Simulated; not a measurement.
# O_P (−1) in a 54-atom cell of BP (F-43m), part 2 of 2

One charge state (−1) of a substitutional impurity in BP (F-43m), run in a cell of 54 host atoms with 1 P taken out and 1 O put in.

Plane-wave PAW DFT, r2SCAN; relaxation and single points of a defect supercell at fixed charge in a uniform background.

So far: The starting structure; Geometry, r2SCAN.

## Step 2: Geometry, r2SCAN (continued)

Level of this step: plane-wave PAW DFT, r2SCAN; relaxation of all atoms of a defect supercell at fixed charge in a uniform background; PAW set soft_1.

The steps of the relaxation:

| step | energy less that of the first step (eV) | largest force component (eV/Å) |
| --- | --- | --- |
| 1 | 0.0000 | 1.8389 |
| 2 | -1.0913 | 0.7757 |
| 3 | -1.3798 | 0.1982 |
| 4 | -1.3962 | 0.2241 |
| 5 | -1.4247 | 0.3706 |
| 6 | -1.5084 | 0.6141 |
| 7 | -1.8298 | 0.6736 |
| 8 | -1.9530 | 0.8174 |
| 9 | -2.3171 | 1.3774 |
| 10 | -2.5078 | 1.5193 |
| 11 | -1.2753 | 8.1951 |
| 12 | -2.6495 | 0.1236 |
| 13 | -2.6521 | 0.1091 |
| 14 | -2.6528 | 0.0790 |
| 15 | -2.6539 | 0.0057 |
| 16 | -2.6539 | 0.0056 |

Relaxation step 11 was tried and not accepted.

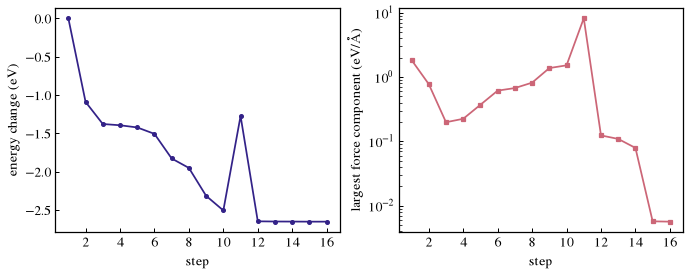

Energy and largest force along the relaxation.

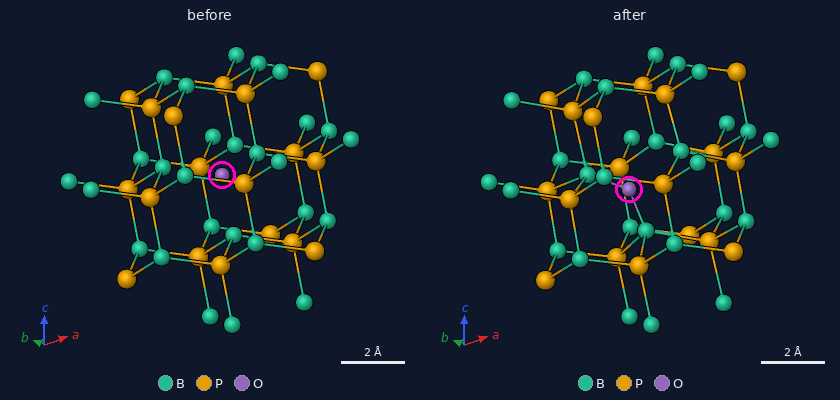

Before and after: the atoms that start within 5 Å of the centre. O10, which moves most, is ringed if it is among them.

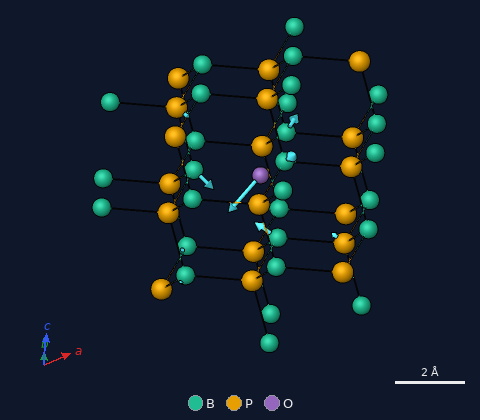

Displacements in the relaxation from the typed sites near the centre, exaggerated, the mean shift taken out; the longest in the cell stands for 0.58 Å.

The atoms that moved most (Å, from the sites as typed, ahead of the random displacement, the mean shift of all atoms taken out):

```csv
atom,dx,dy,dz,length
O10,0.000,-0.575,0.000,0.575
B33,0.195,-0.026,-0.195,0.277
B17,-0.195,-0.026,0.195,0.277
B35,0.141,0.172,0.141,0.264
B29,-0.141,0.170,-0.141,0.262
P26,0.078,-0.001,-0.078,0.110
P48,-0.078,-0.001,0.078,0.110
B3,0.019,-0.035,0.019,0.044
```

The largest force component ends at 0.0056 eV/Å, within the tolerance of 0.02 eV/Å. The energy fell by 2.65 eV, counted from the randomly displaced start.

Neighbours of O10 at the end:

| atom | distance (Å) |
| --- | --- |
| B33 | 1.451 |
| B17 | 1.451 |
| B29 | 2.604 |
| B35 | 2.606 |
| P52 | 2.821 |
| P14 | 2.821 |
| P46 | 2.821 |
| P8 | 2.821 |

Among the atoms that came to bonding distance: B17–O10 1.45 Å (from 1.96); B33–O10 1.45 Å (from 1.96).

## Step 3: Single point

This run also reports how far each state near the gap is spread, and the spin density at the nuclei.

qm1_M2.point/input.yaml

```yaml
crystal:
  checkpoint: "../qm1_M2.relax.run"
  host: checkpoint
total_charge: -1
basis:
  ecutwfc: 500
  xc_grid: 2
hamiltonian:
  xc: r2scan
  pseudopotentials: { kind: paw, paw: { folder: soft_1 } }
kpoints:
  mp_grid: { grid: [2, 2, 2], shift: [0.5, 0.5, 0.5] }
magnetization:
  spin_polarized: true
  initial_magnetization: 2
  spin_locking: { lock_magnetization: hard }
scf:
  occupations: { method: fixed }
  max_iter: 100
output:
  forces: true
  eigenvalues: true
  charged_corrections:
    epsilon: 9.31
    static_epsilon: 9.42
    defect_position: [0.25, 0.583333, 0.583333]
  eigenstates: { localisation: true }
  populations: true
  efg: {}
  band_densities: [{ bands: [v1, v1] }, { bands: [c1, c1] }]
  write_density: true
  write_potential: true
  volumetric_format: npy
checkpoint:
  read: "../qm1_M2.relax.run"
  write: "../qm1_M2.point.run"
  compress: false
  write_wavefunctions: false
  write_every: 100000
```

The run is started by

```bash
$ dft run input.yaml --threads 4 --pin off --max-ram 7536MiB --backend cpu --events-out ev --progress --plain --runs-dir out
```

Numbers of over 12 decimals in the logs are rounded to 6 here.

Output:

```text
[...]
crystal.checkpoint: the structure is that of <dir>, a `relax` run, at its step 16: its result, under r2scan at a charge of -1 e; 54 atoms read, 0 with a starting moment; crystal.structure_sha256 for this input is
[...]
Crystal: 54 atoms, lattice volume = 630.129 Å³
Basis set: ecut = 500 eV, 16049 PW (Γ), exchange–correlation on 144×144×144 points (8 copies of the dense FFT grid, shifted against one another)
Bands: 164, of which v1, the nominal top of the filled ones, is band 109 counted from 1 (108 counted from 0)
Symmetry: 1 space group operations
[...]
k-points: 4 of 8 (time reversal used)
[...]
Stability of the state it starts from, as read at its close in the collinear treatment: not read, because the mixer in use, unlike msr1, does not test its closes by its own steps (another_mixer); its run was given moments
Starting moments: Σ|m| = 2 μB on 54 of 54 sites; this step starts from the density that it was given
[...]
SCF iter   1: F=—  HF=-24545.953835 eV  |F-HF|=—  |Δ(HF+E_count)|=         —  Δρ=3.88e-7 (↑3.88e-7 ↓3.79e-7)  dr2=4.10e-9  dr2_τ=1.86e-11  dr2_m=1.07e-11  M=2.000 μB ∫|m|=2.270 μB  β_m=1.20  ethr=5.97e-12  ⟨swp⟩=3.5  Hψ=3096  notcnv=0
[...]
SCF iter   2: F=-24545.953835 eV  HF=-24545.953835 eV  |F-HF|=7.39e-10  |Δ(HF+E_count)|=  5.78e-10  Δρ=2.92e-7 (↑2.92e-7 ↓2.92e-7)  dr2=2.41e-9  dr2_τ=9.94e-12  dr2_m=9.02e-13  M=2.000 μB ∫|m|=2.270 μB  ethr=1.88e-12  ⟨swp⟩=7.4  Hψ=5684  notcnv=0
SCF 1 converged in 2 iterations: F = -24545.953835 eV  dr2 = 2.41e-9
[...]
this state was not tested for a lower state beside it, because the mixer in use, unlike msr1, does not test its closes by its own steps (another_mixer; see scf.mixing.algorithm and scf.lower_state_search)
SCF converged after 2 iterations
Magnetization: 2.0000 μB (110.0000 up, 108.0000 down)
Absolute magnetization: 2.2760 μB (∫|ρ↑−ρ↓|, with the PAW one-centre terms)
[...]
Per-site moments (μB) at R_I (Å): [(0.00281499, 0.809589), (-0.00048959, 0.810949), (0.00216822, 0.804350), [... 51 left out ...]
Free energy (F): -24545.953835 eV
[...]
Internal energy: -24545.953835 eV  (E = F + TS)
E sigma→0 (E₀):  -24545.953835 eV
Fermi energy:    10.208906 (↑ 10.208906, ↓ 8.770341) eV
[...]
--- Forces (eV/Å), atoms counted from 1 ---
  atom   1  B     -0.00151292     0.00067829     0.00033186
  atom   2  P      0.00138730     0.00141407    -0.00036320
  [... 1 atom left out ...]
  atom   4  P      0.00183806    -0.00003110    -0.00020533
  [... 5 atoms left out ...]
  atom  10  O      0.00017164     0.00080626     0.00029533
  [... 6 atoms left out ...]
  atom  17  B     -0.00049620    -0.00068784     0.00220796
  [... 8 atoms left out ...]
  atom  26  P      0.00050590     0.00339875    -0.00036182
  [... 2 atoms left out ...]
  atom  29  B     -0.00032677    -0.00072937     0.00169702
  [... 3 atoms left out ...]
  atom  33  B      0.00046077     0.00094208    -0.00122948
  [... 1 atom left out ...]
  atom  35  B     -0.00226372    -0.00203613     0.00036866
  [... 10 atoms left out ...]
  atom  46  P      0.00363129    -0.00076438    -0.00104661
  [... 1 atom left out ...]
  atom  48  P     -0.00260395     0.00378845     0.00099346
  [... 3 atoms left out ...]
  atom  52  P      0.00195209    -0.00040108    -0.00467145
  [... 2 atoms left out ...]
  max |Σ_I F_I| component: 1.19e-3 eV/Å
--- PAW observables at the nuclei: V_zz in 10²¹ V/m², potentials from the cell's mean, atoms counted from 1 ---
  [... 6 lines on atoms farther from the defect left out ...]
  atom   4  P  V_zz =    -1.264581   η = 0.3579   by run symmetry: allowed
            electrostatic potential = -1495.020465 V   contact ρ = 16083.716814 e/Å³   contact ρ_s (e/Å³): all electrons -0.090459, valence -0.068082
  [... 10 lines on atoms farther from the defect left out ...]
  atom  10  O  V_zz =   +13.195532   η = 0.4293   by run symmetry: allowed
[...]
atom  17  B  V_zz =    -0.465064   η = 0.7522   by run symmetry: allowed
[...]
atom  26  P  V_zz =    +1.287578   η = 0.2461   by run symmetry: allowed
[...]
atom  29  B  V_zz =    +0.379512   η = 0.1724   by run symmetry: allowed
[...]
atom  33  B  V_zz =    -0.465121   η = 0.7520   by run symmetry: allowed
[...]
atom  35  B  V_zz =    +0.393806   η = 0.0586   by run symmetry: allowed
[...]
atom  46  P  V_zz =    -1.526676   η = 0.3087   by run symmetry: allowed
[...]
atom  48  P  V_zz =    +1.285294   η = 0.2455   by run symmetry: allowed
[...]
atom  52  P  V_zz =    -1.686790   η = 0.4137   by run symmetry: allowed
[...]
--- Charged-cell corrections in eV (Makov–Payne, q = -1.000 e, ε = 9.310 of the electrons, 9.420 with the ions) ---
[...]
E_corr1          = +0.260537  (monopole, q²α_M/2εL)
  F Makov-Payne    = n/a  (the rows are of the electrons' constant alone; dft place-levels tells what screens the charge)
[...]
--- Band table (eV; the first three rows and the last of 8) ---
[...]
[... further k-points left out ...]
--- Löwdin populations: 54 sites ---
  site symbol       q [e]    m [muB]
     0      B      3.6434     0.0060
     1      P      4.3153    -0.0006
  [... 1 atom left out ...]
     3      P      4.2845    -0.0213
  [... 5 atoms left out ...]
     9      O      6.4098     0.0745
  [... 6 atoms left out ...]
    16      B      3.1955     0.0255
  [... 8 atoms left out ...]
    25      P      4.4182    -0.0002
  [... 2 atoms left out ...]
    28      B      3.6014     0.7385
  [... 3 atoms left out ...]
    32      B      3.1955     0.0255
  [... 1 atom left out ...]
    34      B      3.6027     0.7407
  [... 10 atoms left out ...]
    45      P      4.3462     0.0082
  [... 1 atom left out ...]
    47      P      4.4181    -0.0002
  [... 3 atoms left out ...]
    51      P      4.3466     0.0076
  [... 2 atoms left out ...]
  spilling = 0.008650 (of n_electrons = 218.000000)
--- Band densities, each state counted as filled ---
  window                                       electrons  max residual (eV)  cut levels
  bands: [v1, v1]                    1.000000 + 1.000000             1.0e-5           0
  bands: [c1, c1]                    1.000000 + 1.000000             9.2e-6           0
```

Wall time 62 s (4 threads of Arm Neoverse V1, shared host); peak memory 3 GiB.

From eigenstates.tsv, first k-point; energies on the run's zero. The participation number counts the atoms that a state is spread over, of 54; bands count from 0.

```csv
spin,band,energy (eV),occupation,participation,largest share on,share
down,102,7.544,1.00,45.5,B43,0.04
down,103,7.742,1.00,49.3,B3,0.04
down,104,7.923,1.00,46.5,O10,0.04
down,105,8.098,1.00,36.9,O10,0.08
down,106,8.621,1.00,50.1,B9,0.03
down,107,8.770,1.00,48.0,O10,0.04
down,108,10.294,0.00,20.6,B29,0.13
down,109,10.850,0.00,52.5,P50,0.03
down,110,10.924,0.00,51.2,P30,0.03
down,111,10.989,0.00,48.6,B35,0.04
down,112,11.194,0.00,48.7,B43,0.03
up,104,7.873,1.00,47.1,O10,0.04
up,105,8.007,1.00,39.2,O10,0.07
up,106,8.589,1.00,49.8,B9,0.03
up,107,8.664,1.00,39.8,B29,0.07
up,108,9.159,1.00,13.0,B29,0.19
up,109,9.990,1.00,8.9,B35,0.25
up,110,10.839,0.00,52.7,P50,0.02
up,111,10.906,0.00,51.3,P36,0.02
up,112,11.018,0.00,48.6,P30,0.04
up,113,11.188,0.00,49.1,P30,0.03
up,114,11.198,0.00,45.2,P42,0.03
```

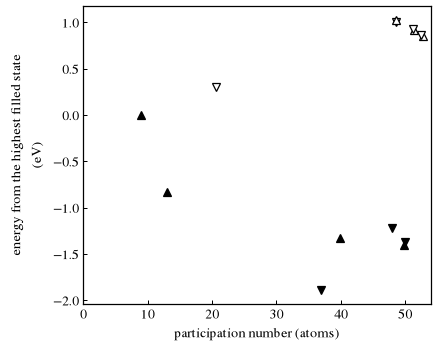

States next to the filling edge at the first k-point: energy against spread. Filled marks are occupied, open marks empty; triangles up and down are the spins.

Under r2SCAN at the first k-point of a 2×2×2 shifted mesh, the highest filled state is spin up, spread over 9 of 54 atoms, and the lowest empty one, 0.30 eV above it, is spin down, spread over 21 of 54 atoms.

Löwdin populations of the atoms near the centre, and their excess over far atoms of the same element, which can also hold differences between inequivalent host sites (the log counts sites from 0):

| atom | distance from the centre (Å) | electrons | excess |
| --- | --- | --- | --- |
| O10 | 0.58 | 6.410 | - |
| B17 | 1.76 | 3.196 | -0.445 |
| B33 | 1.77 | 3.196 | -0.445 |
| B29 | 2.22 | 3.601 | -0.040 |
| B35 | 2.23 | 3.603 | -0.038 |
| P48 | 3.09 | 4.418 | 0.102 |
| P26 | 3.10 | 4.418 | 0.102 |
| P46 | 3.20 | 4.346 | 0.031 |

The largest moments in the atoms' spheres: B35 0.28, B29 0.28, O10 0.07, B23 0.03, B31 0.02, B53 0.02 μB.

Contact couplings A = (2/3) μ0 ge μB gN μN ρs / (2S h), for each element's most abundant magnetic isotope:

```csv
atom,isotope,distance from the centre (Å),contact spin density (e/Å³),A (MHz)
B29,11B,2.22,0.780,82.9
B35,11B,2.23,0.772,82.1
O10,17O,0.58,1.64,-73.5
P28,31P,3.23,-0.311,-41.7
P12,31P,3.22,-0.310,-41.7
P22,31P,3.23,-0.310,-41.6
P6,31P,3.22,-0.310,-41.6
B23,11B,4.94,0.214,22.7
B31,11B,4.92,0.175,18.6
B53,11B,4.91,0.175,18.6
```

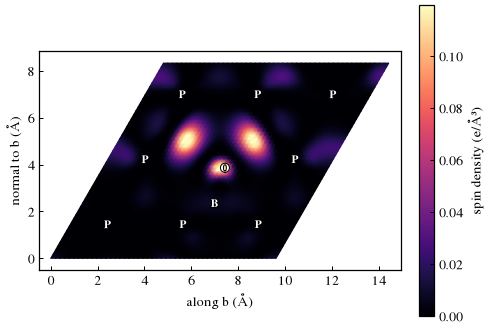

Spin density in the bc plane at fractional x = 0.250, through the centre, with atoms of P and O and B within 0.45 Å of it.

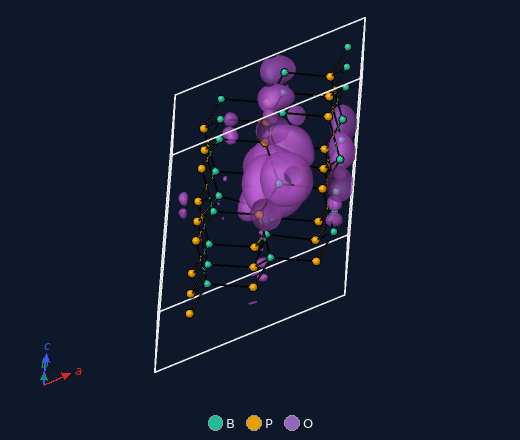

Surface of spin density = 0.0098 e/Å³, which holds about 70 % of the integral of its size.

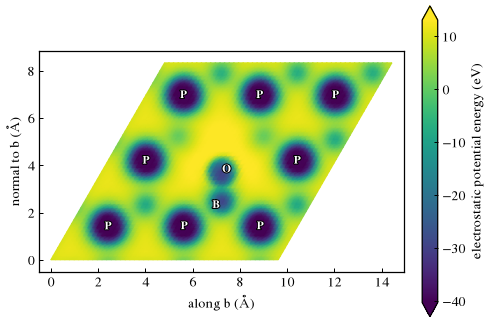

Electrostatic potential energy in the bc plane at fractional x = 0.250, through the centre, with atoms of P and O and B within 0.45 Å of it. With pseudopotentials it is smooth inside the atoms' cores, unlike the true potential.

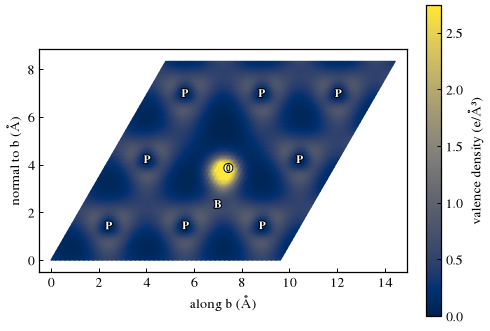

Valence density in the bc plane at fractional x = 0.250, through the centre, with atoms of P and O and B within 0.45 Å of it. It is the smooth field of the valence electrons, not physical close to the nuclei.

From the caveats of place-levels on the r2SCAN run of this state at a 2×2×2 shifted mesh, each cut to its opening words:

- charge −1 (2 μB): it parts from the run at its places by a charge that spreads by about 1.9 Å along one vector (1.4 Å or more is wide), by its potential at epsilon 9.31, taken [...]
- charge −1 (2 μB): flagged: stability check not made

## Step 4: Outcome

| Item | Value |
| --- | --- |
| charge | −1 |
| total moment | 2.00 μB, locked in the input |
| energy gained in the first finished relaxation of this state as set up | 2.65 eV, from the randomly displaced start |
| largest displacement from the ideal sites | 0.58 Å |
| neighbours of O10 | B 1.45, B 1.45, B 2.60, B 2.61, P 2.82, P 2.82, P 2.82, P 2.82 Å |
| move of O10 off its site | 0.57 Å |
| highest filled state at the first k-point | spin up, spread over 9 of 54 atoms |
| lowest empty state at the first k-point | 0.30 eV above it, spin down, spread over 21 of 54 atoms |

At charge −1 the cell relaxes by 2.65 eV from its start (a figure that depends in part on that start) in its first finished relaxation; after the last one (r2SCAN) atoms stand up to 0.58 Å from the ideal sites; at the first k-point the highest filled state is spread over 9 of 54 atoms and the lowest empty one lies 0.30 eV above it. place-levels (r2SCAN) holds charge −1 at 2 μB (lowest) and 0 μB (0.19 eV over the lowest), and puts (0/−1) at 1.39 eV above the valence top, with a gap of 1.41 eV. The energy fell by 2.654 eV from the randomly displaced start; against the sites as typed, O10 ends farthest off, by 0.58 Å, once the mean shift is taken out. Against a neutral run at the same places, place-levels reads the difference in charge as wide (1.85 Å where it is widest against the cell, wide from 1.36 Å); the carrier so read can be that of either run. Keep in mind: r2SCAN makes the gap too small and tends to spread out bound carriers.

[Logs are printed without paths, hosts, clocks, repeated set-up lines and the standing remarks that a program may print on its own settings, such as how far it seeks lower states.]

[Hosts, paths, dates, database ids (printed as entryN), source tags and the programs' standing remarks are cut or masked in the printed files.]

[A defect's name tells the site on which it was built; relaxed atoms can leave that site.]

[For some hosts the program warned that the k-mesh of the response run may be too coarse for force constants and the static dielectric constant; such warnings are not shown here.]
